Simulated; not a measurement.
# Run report: SnAu, single-point calculation

- system: SnAu (P6₃/mmc, 4 atoms in the cell)
- method: DFT PBE, spin-orbit coupling, plane waves, PAW

The structure derives from an entry of the Crystallography Open Database. It belongs to a series of runs on one base structure; here: volume × 0.96, atoms carried along.

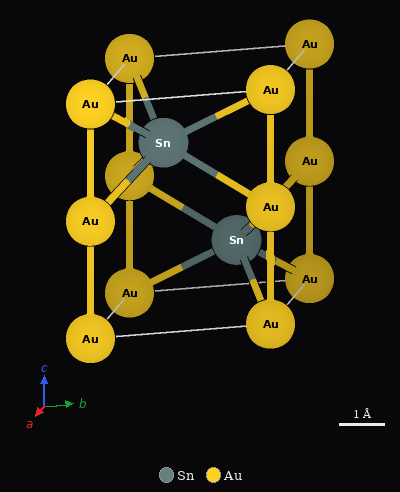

*The structure (ball-and-stick view of the cell of the calculation, seen slightly off an axis).*

Input
```yaml
crystal:
  lattice:
    - [4.2556938301, -1.0e-10, 0.0]
    - [-2.127846915, 3.6855389677, 0.0]
    - [0.0, 0.0, 5.4375041374]
  atoms:
    - { symbol: Sn, position: [0.3333333333, 0.6666666667, 0.25] }
    - { symbol: Sn, position: [0.6666666667, 0.3333333333, 0.75] }
    - { symbol: Au, position: [0.0, 0.0, 0.0] }
    - { symbol: Au, position: [0.0, 0.0, 0.5] }
basis:
  ecutwfc: 420
  ecutrho_ratio: 4
kpoints:
  mp_grid: { grid: [6, 6, 4] }
hamiltonian:
  xc: pbe
scf:
  occupations: { method: gaussian, width: 0.05 }
output:
  forces: true
  stress: true
  eigenvalues: true
  populations: true
  topological_invariants: true
magnetization:
  noncollinear: true
  spin_orbit: true
```

Machine: 8 threads of Intel Xeon Gold (Sapphire Rapids), 32 GiB of memory available, shared host.

Command:
```bash
dft run input.yaml --threads 8 --pin off --max-ram 15360MiB --backend cpu --events-out ev --progress --plain --runs-dir out
```

What the program printed
```
band count auto-derived: 100 (N_el = 66.0; filled up to band 66; 80 without output.topological_invariants, output.pair_interaction, output.eigenstates.de_dk, output.active_space.bands or, under a hybrid functional, output.transmission)
Engine: dft, x86_64-unknown-linux-gnu
Pseudopotentials: kind: paw_fr
Pseudopotential: Sn, paw_fr, valence charge 14, recommended cutoff 420 eV (normal), Sn.paw#standard-fr
Pseudopotential: Au, paw_fr, valence charge 19, recommended cutoff 420 eV (normal), Au.paw#standard-fr
Functional definition: PBE
  parameter kappa = 0.804
  parameter beta = 0.06672455060314922
  exchange = pbe_x(kappa = kappa, mu = beta*pi^2/3)
  correlation = pbe_c(beta = beta)
non-collinear run that drives no moment, with spin-orbit: no starting moment large enough to seed its density (crystal.atoms[].spin), no starting occupations that ask for one, no magnetisation constraint and no magnetic field, so the semilocal B_xc is pinned to zero
Crystal: 4 atoms, lattice volume = 85.285 Å³
Basis set: ecut = 420 eV, 1657 PW (Γ), exchange–correlation on 60×60×80 points (8 copies of the dense FFT grid, shifted against one another)
Bands: 100, of which v1, the nominal top of the filled ones, is band 66 counted from 1 (65 counted from 0)
Symmetry: 24 space group operations + 24 with time reversal
Magnetic group: BNS 194.264 (UNI 1494), of the structure as read, at distance tolerance 4.4e-5 Å
k-points: 21 of 144
Projection manifold: j_resolved (fully-relativistic pseudo-atomic orbitals)
Non-local potential: Sn, projectors of the file, l = 0: 2, l = 1: 4, l = 2: 4, l = 3: 4
Non-local potential: Au, projectors of the file, l = 0: 3, l = 1: 4, l = 2: 4, l = 3: 2
PAW form: soft (Blöchl's): semilocal exchange-correlation on the pseudo side does not see the compensation charge
PAW one-centre angular grid: Sn, 590 points (default); XC on 64 Gauss nodes
PAW one-centre angular grid: Au, 590 points (default); XC on 64 Gauss nodes
Initial density: superposition of atomic densities (chi_scale 0.1, normalization cell, long waves kept (reshape's long-wave potential 0.00 eV rms))
Initial wavefunctions: pseudopotential atomic-orbital guess
Functional: x = pbe(κ = 0.804, μ = 0.2195149727645171), c = pbe(β = 0.06672455060314922)
SCF iter   1: F=—  HF=-38432.028051 eV  |F-HF|=—  |Δ(HF+E_count)|=         —  Δρ=1.33e-1  dr2=2.40e1  dr2_m=0.00e0 (ungated)  ethr=3.10e-3  |M|=0.00e0 ∫|m|=0.00e0 μB  |m|>n=0.0e0 m-floor=0.0e0 τ_xc=0.0e0  β_m=0.30  ⟨swp⟩=6.1  Hψ=4725  notcnv=0  defer=354
preconditioner: auto → Resta (q_TF=auto, 2.614 Å⁻¹)  ε∞=2.9  [insulator: Δε(μ)=0.333 eV  Ē_g=20.421 eV  σ=0.050 eV  W_gap=0.60  n_scr=22 (ndim 8)  ℏωp=28.4 eV  f_vac=0.001  D(μ)=4.65/eV (n_scr^D=40)  ε∞_Penn≈2.9]
spin=Noncollinear: Resta preconditioning applied to the charge; magnetization (m_x, m_y, m_z) channels mix plain (no charge-response kernel on spin).
SCF iter   2: F=—  HF=-38427.253991 eV  |F-HF|=—  |Δ(HF+E_count)|=    4.77e0  Δρ=3.99e-2  dr2=1.88e0  dr2_m=0.00e0 (ungated)  ethr=3.10e-3  |M|=0.00e0 ∫|m|=0.00e0 μB  |m|>n=0.0e0 m-floor=0.0e0 τ_xc=0.0e0  β_m=0.35  ⟨swp⟩=3.0  Hψ=1988  notcnv=0  defer=582
SCF iter   3: F=—  HF=-38426.815294 eV  |F-HF|=—  |Δ(HF+E_count)|=   4.39e-1  Δρ=1.53e-2  dr2=1.16e-1  dr2_m=0.00e0 (ungated)  ethr=2.84e-3  |M|=0.00e0 ∫|m|=0.00e0 μB  |m|>n=0.0e0 m-floor=0.0e0 τ_xc=0.0e0  β_m=0.68  ⟨swp⟩=2.1  Hψ=1252  notcnv=0  defer=580
SCF iter   4: F=—  HF=-38426.810815 eV  |F-HF|=—  |Δ(HF+E_count)|=   4.48e-3  Δρ=6.46e-3  dr2=6.15e-2  dr2_m=0.00e0 (ungated)  ethr=1.76e-4  |M|=0.00e0 ∫|m|=0.00e0 μB  |m|>n=0.0e0 m-floor=0.0e0 τ_xc=0.0e0  β_m=0.69  ⟨swp⟩=2.7  Hψ=1653  notcnv=0  defer=586
SCF iter   5: F=—  HF=-38426.796319 eV  |F-HF|=—  |Δ(HF+E_count)|=   1.45e-2  Δρ=1.96e-3  dr2=6.39e-3  dr2_m=0.00e0 (ungated)  ethr=9.31e-5  |M|=0.00e0 ∫|m|=0.00e0 μB  |m|>n=0.0e0 m-floor=0.0e0 τ_xc=0.0e0  β_m=0.84  ⟨swp⟩=2.0  Hψ=1223  notcnv=0  defer=586
SCF iter   6: F=—  HF=-38426.794822 eV  |F-HF|=—  |Δ(HF+E_count)|=   1.50e-3  Δρ=1.64e-4  dr2=3.36e-5  dr2_m=0.00e0 (ungated)  ethr=9.68e-6  |M|=0.00e0 ∫|m|=0.00e0 μB  |m|>n=0.0e0 m-floor=0.0e0 τ_xc=0.0e0  β_m=0.88  ⟨swp⟩=2.0  Hψ=1054  notcnv=0  defer=586
SCF iter   7: F=—  HF=-38426.794678 eV  |F-HF|=—  |Δ(HF+E_count)|=   1.44e-4  Δρ=8.09e-5  dr2=7.85e-6  dr2_m=0.00e0 (ungated)  ethr=5.10e-8  |M|=0.00e0 ∫|m|=0.00e0 μB  |m|>n=0.0e0 m-floor=0.0e0 τ_xc=0.0e0  β_m=0.94  ⟨swp⟩=2.0  Hψ=1271  notcnv=0  defer=586
SCF iter   8: F=—  HF=-38426.794678 eV  |F-HF|=—  |Δ(HF+E_count)|=   2.56e-7  Δρ=2.04e-5  dr2=5.26e-7  dr2_m=0.00e0 (ungated)  ethr=1.19e-8  |M|=0.00e0 ∫|m|=0.00e0 μB  |m|>n=0.0e0 m-floor=0.0e0 τ_xc=0.0e0  β_m=0.90  ⟨swp⟩=2.2  Hψ=1101  notcnv=0  defer=586
SCF iter   9: F=-38426.794678 eV  HF=-38426.794678 eV  |F-HF|=1.36e-9  |Δ(HF+E_count)|=   2.77e-8  Δρ=4.16e-6  dr2=1.25e-8  dr2_m=0.00e0 (ungated)  ethr=1.52e-10  |M|=0.00e0 ∫|m|=0.00e0 μB  |m|>n=0.0e0 m-floor=0.0e0 τ_xc=0.0e0  ⟨swp⟩=12.5  Hψ=6110  notcnv=0
Converged-ψ floor refinement (derivative, response, wavefunction or occupation consumer): ⟨swp⟩=7.4  Hψ=8589  notcnv=0
SCF 1 converged in 9 iterations: F = -38426.794678 eV  dr2 = 1.25e-8
  greatest PAW one-centre occupation: 1.000 electrons in one spin orbital (limit 2), on the Au atom at site 3 (counted from 0), in its partial waves of l = 0
```

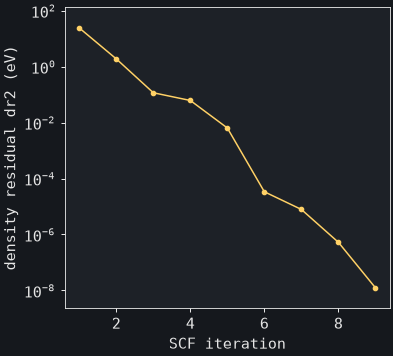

*Convergence of the self-consistent field: density residual dr2 against the SCF iteration.*

The residual falls at every step.

```
NSCF: frozen V_eff on 24 k-points
SCF converged after 9 iterations
Magnetization: |M| = 0.0000 μB,  M = (+0.0000, +0.0000, +0.0000) μB
Absolute magnetization: 0.0000 μB (∫|m|)
  site 0: m = (+0.0000, +0.0000, +0.0000) μB, |m| = 0.0000 μB  (R = 1.16 Å)
  site 1: m = (+0.0000, +0.0000, +0.0000) μB, |m| = 0.0000 μB  (R = 1.16 Å)
  site 2: m = (+0.0000, +0.0000, +0.0000) μB, |m| = 0.0000 μB  (R = 1.12 Å)
  site 3: m = (+0.0000, +0.0000, +0.0000) μB, |m| = 0.0000 μB  (R = 1.12 Å)
Free energy (F): -38426.794678 eV
Harris-Foulkes:  -38426.794678 eV  (|F-HF|=1.36e-9)
Internal energy: -38426.791673 eV  (E = F + TS)
E sigma→0 (E₀):  -38426.793176 eV
Entropy (-TS):   -0.003005 eV (-0.751 meV/atom)
Fermi energy:    15.556235 eV
--- Per-component energies (eV) ---
  E_band       = -698.223966
  E_kinetic    = 1588.651989
  E_local      = -6060.172435  (includes V_loc(G=0)·N_el)
  E_nonlocal   = 53.679517
  E_hartree    = 2945.920249
  E_xc         = -1225.607858
  E_vxc        = -748.377350  (∫ρ·V_xc dr)
  E_paw        = -27747.472583  (= ΣΔE_a)
  E_vpaw       = -1423.854931  (= ΣTr[D̂ρ^β])
  E_aug_tail   = 0.002537  (compensation charges beyond the density's cutoff)
  E_ewald      = -7981.793088
  E_smearing   = -0.003005  (= −TS)
  E_closure    = -0.000000  (closes the sum)
  Σ components = -38426.794678   (vs F -38426.794678, Δ=0.00e0)
--- Forces (eV/Å), atoms counted from 1 ---
  atom   1  Sn     0.00000000     0.00000000     0.00000000
  atom   2  Sn     0.00000000     0.00000000     0.00000000
  atom   3  Au     0.00000000     0.00000000     0.00000000
  atom   4  Au    -0.00000000     0.00000000     0.00000000
  max |Σ_I F_I| component: 1.85e-17 eV/Å
--- Stress (GPa, compression-positive) ---
        9.683494       0.000000       0.000000
        0.000000       9.683494       0.000000
        0.000000       0.000000      11.892489
  P = ⅓ Tr σ = 10.4198 GPa (104.198 kbar)
--- Band table (eV; the first three rows and the last of 21) ---
  k-point 0: bands = ["-90.8228", "-90.8228", "-90.8127", "-90.8127", "-54.5813", "-54.5813", "-54.5503", "-54.5503", "-38.1484", "-38.1484", "-38.0367", "-38.0367", "-38.0078", "-38.0078", "-37.9564", "-37.9564", "-6.7310", "-6.7310", "-6.7198", "-6.7198", "-6.7080", "-6.7080", "-6.6828", "-6.6828", "-5.7132", "-5.7132", "-5.6970", "-5.6970", "-5.6881", "-5.6881", "-5.6718", "-5.6718", "-5.6549", "-5.6549", "-5.6416", "-5.6416", "4.1479", "4.1479", "8.2208", "8.2208", "8.5304", "8.5304", "8.6718", "8.6718", "8.9939", "8.9939", "9.1488", "9.1488", "9.3078", "9.3078", "10.1194", "10.1194", "10.3663", "10.3663", "11.1254", "11.1254", "11.4245", "11.4245", "12.0324", "12.0324", "14.8008", "14.8008", "15.8457", "15.8457", "16.8606", "16.8606", "18.4108", "18.4108", "19.0325", "19.0325", "19.0506", "19.0506", "19.1418", "19.1418", "19.8992", "19.8992", "21.2856", "21.2856", "21.7519", "21.7519", "21.9185", "21.9185", "23.6928", "23.6928", "23.7841", "23.7841", "24.8990", "24.8990", "25.2363", "25.2363", "26.1286", "26.1286", "26.4356", "26.4356", "26.8229", "26.8229", "27.4787", "27.4787", "27.7788", "27.7788"]
  k-point 1: bands = ["-90.8213", "-90.8213", "-90.8141", "-90.8141", "-54.5767", "-54.5767", "-54.5548", "-54.5548", "-38.1208", "-38.1208", "-38.0325", "-38.0325", "-38.0120", "-38.0120", "-37.9850", "-37.9850", "-6.7277", "-6.7277", "-6.7142", "-6.7142", "-6.7115", "-6.7115", "-6.6881", "-6.6881", "-5.7028", "-5.7028", "-5.6982", "-5.6982", "-5.6934", "-5.6934", "-5.6651", "-5.6651", "-5.6547", "-5.6547", "-5.6522", "-5.6522", "4.5099", "4.5099", "7.1035", "7.1035", "8.5878", "8.5878", "8.8296", "8.8296", "8.8845", "8.8845", "9.3305", "9.3305", "10.1107", "10.1107", "10.3894", "10.3894", "10.6235", "10.6235", "10.7507", "10.7507", "11.1476", "11.1476", "11.5567", "11.5567", "14.6050", "14.6050", "16.5150", "16.5150", "17.4817", "17.4817", "17.9039", "17.9039", "18.8396", "18.8396", "18.9895", "18.9895", "19.2663", "19.2663", "20.1515", "20.1515", "21.1767", "21.1767", "21.4415", "21.4415", "21.5813", "21.5813", "22.1413", "22.1413", "22.7671", "22.7671", "24.1010", "24.1010", "26.8722", "26.8722", "27.0367", "27.0367", "27.2234", "27.2234", "27.5824", "27.5824", "28.7611", "28.7611", "29.0129", "29.0129"]
  k-point 2: bands = ["-90.8177", "-90.8177", "-90.8177", "-90.8177", "-54.5657", "-54.5657", "-54.5657", "-54.5657", "-38.0533", "-38.0533", "-38.0533", "-38.0533", "-38.0223", "-38.0223", "-38.0223", "-38.0223", "-6.7197", "-6.7197", "-6.7197", "-6.7197", "-6.7010", "-6.7010", "-6.7010", "-6.7010", "-5.6983", "-5.6983", "-5.6983", "-5.6983", "-5.6776", "-5.6776", "-5.6776", "-5.6776", "-5.6573", "-5.6573", "-5.6573", "-5.6573", "5.5407", "5.5407", "5.5407", "5.5407", "9.1634", "9.1634", "9.1634", "9.1634", "9.1985", "9.1985", "9.1985", "9.1985", "10.2200", "10.2200", "10.2200", "10.2200", "10.7729", "10.7729", "10.7729", "10.7729", "10.7754", "10.7754", "10.7754", "10.7754", "15.8343", "15.8343", "15.8343", "15.8343", "17.9133", "17.9133", "17.9133", "17.9133", "18.5261", "18.5261", "18.5261", "18.5261", "20.5399", "20.5399", "20.5399", "20.5399", "21.1410", "21.1410", "21.1410", "21.1410", "21.4762", "21.4762", "21.4762", "21.4762", "21.7016", "21.7016", "21.7016", "21.7016", "29.0441", "29.0441", "29.0441", "29.0441", "29.1715", "29.1715", "29.1715", "29.1715", "29.7696", "29.7696", "29.7696", "29.7696"]
  k-point 20: bands = ["-90.8177", "-90.8177", "-90.8177", "-90.8177", "-54.5658", "-54.5658", "-54.5658", "-54.5658", "-38.0535", "-38.0535", "-38.0535", "-38.0535", "-38.0233", "-38.0233", "-38.0230", "-38.0230", "-6.7157", "-6.7157", "-6.7149", "-6.7149", "-6.6978", "-6.6978", "-6.6975", "-6.6975", "-5.6897", "-5.6897", "-5.6813", "-5.6813", "-5.6809", "-5.6809", "-5.6801", "-5.6801", "-5.6549", "-5.6549", "-5.6470", "-5.6470", "7.0606", "7.0606", "7.1166", "7.1166", "8.9413", "8.9413", "9.1316", "9.1316", "9.4979", "9.4979", "9.6925", "9.6925", "10.0015", "10.0015", "10.1187", "10.1187", "10.2840", "10.2840", "10.3997", "10.3997", "10.7931", "10.7931", "11.0748", "11.0748", "12.3740", "12.3740", "12.4619", "12.4619", "13.1791", "13.1791", "13.2473", "13.2473", "20.7857", "20.7857", "20.8755", "20.8755", "21.6678", "21.6678", "21.8836", "21.8836", "22.3021", "22.3021", "22.9791", "22.9791", "24.0551", "24.0551", "24.4800", "24.4800", "24.5497", "24.5497", "24.7500", "24.7500", "25.9675", "25.9675", "26.0975", "26.0975", "31.4010", "31.4010", "31.8190", "31.8190", "31.8230", "31.8230", "32.0213", "32.0213"]
--- Löwdin populations: 4 sites ---
  site symbol       q [e]
     0     Sn     14.3571
     1     Sn     14.3571
     2     Au     18.4569
     3     Au     18.4569
  spilling = 0.005635 (of n_electrons = 66.000000)
--- Topological invariants of the lowest 66 bands, as many as the electrons (of this functional, at the state reached) ---
  no Z2 indices: the filled and the empty bands touch
  bands 66 and 67 are not found separated in these cells of the mesh, within one of each symmetry-equivalent set of those that the search began with, neighbours on one line: 10
    smallest gap kept 0 eV, known to 5.0e-4 eV, at k = (0.3333, 0.6667, 0.5000) in reciprocal vectors, cells: 10
  smallest direct gap kept (no minimum is searched for): 0 eV, known to 5.0e-4 eV, at k = (0.0000, 0.0000, -0.5000) in reciprocal vectors
  plane       ν
  k1 = 0      –   in a cell that reaches it, or an image of one, bands 66 and 67 touch: smallest gap kept 0 eV, known to 5.0e-4 eV, at k = (0.0000, 0.0000, 0.5000) in reciprocal vectors
  k1 = 1/2    –   in a cell that reaches it, or an image of one, bands 66 and 67 touch: smallest gap kept 0 eV, known to 5.0e-4 eV, at k = (0.0000, 0.5000, 0.5000) in reciprocal vectors
  k2 = 0      –   in a cell that reaches it, or an image of one, bands 66 and 67 touch: smallest gap kept 0 eV, known to 5.0e-4 eV, at k = (0.0000, 0.0000, 0.5000) in reciprocal vectors
  k2 = 1/2    –   in a cell that reaches it, or an image of one, bands 66 and 67 touch: smallest gap kept 0 eV, known to 5.0e-4 eV, at k = (0.0000, 0.5000, 0.5000) in reciprocal vectors
  k3 = 0      1
  k3 = 1/2    –   in a cell that reaches it, or an image of one, bands 66 and 67 touch: smallest gap kept 0 eV, known to 5.0e-4 eV, at k = (0.0000, 0.0000, 0.5000) in reciprocal vectors
```

File populations.tsv
```
# site	symbol	l	j	q
# orbitals = lowdin
# n_electrons = 66.000000
# spilling = 0.005635
0	Sn	0_5S	0.5	1.668417
0	Sn	1_5P	0.5	0.927603
0	Sn	1_5P	1.5	1.764850
0	Sn	2_4D	1.5	3.998633
0	Sn	2_4D	2.5	5.997623
1	Sn	0_5S	0.5	1.668417
1	Sn	1_5P	0.5	0.927603
1	Sn	1_5P	1.5	1.764850
1	Sn	2_4D	1.5	3.998633
1	Sn	2_4D	2.5	5.997623
2	Au	0_5S	0.5	1.978826
2	Au	0_6S	0.5	0.896738
2	Au	1_5P	0.5	1.998168
2	Au	1_5P	1.5	3.994203
2	Au	2_5D	1.5	3.886806
2	Au	2_5D	2.5	5.702183
3	Au	0_5S	0.5	1.978826
3	Au	0_6S	0.5	0.896738
3	Au	1_5P	0.5	1.998168
3	Au	1_5P	1.5	3.994203
3	Au	2_5D	1.5	3.886806
3	Au	2_5D	2.5	5.702183
```

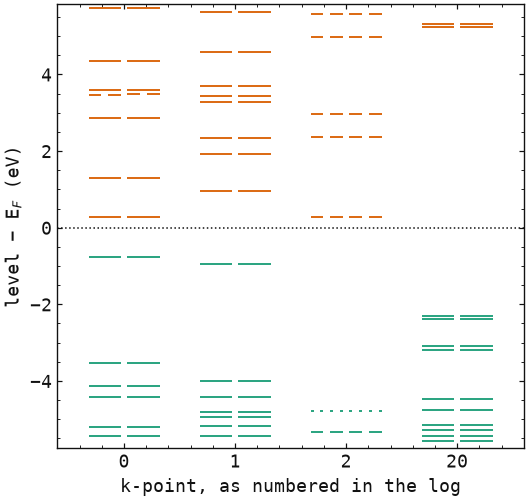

*Kohn–Sham levels near the Fermi level (dotted) at the few k-points that the log prints; levels within 0.02 eV of each other stand side by side.*

The system is metallic on the full mesh.

Key numbers

```json
{"quantity": "outcome", "value": "converged"}
{"quantity": "space group (tolerance 0.01 Å)", "value": "P6₃/mmc (194)"}
{"quantity": "electrons treated", "value": "66"}
{"quantity": "free energy", "value": "−38426.7947 eV"}
{"quantity": "Fermi energy", "value": "15.556 eV"}
{"quantity": "gap on the k-point mesh", "value": "none (metallic)"}
{"quantity": "net moment of the cell", "value": "0.00 μB"}
{"quantity": "integrated absolute moment", "value": "0.00 μB"}
{"quantity": "pressure", "value": "10.42 GPa"}
{"quantity": "largest force (length of the vector)", "value": "under 0.001 eV/Å"}
{"quantity": "wall time", "value": "5.7 min (CPU time 35 min)"}
{"quantity": "peak memory", "value": "2.3 GiB"}
```

Remarks

The cell is under a pressure of 10.4 GPa at this level, so it is not at its equilibrium volume.
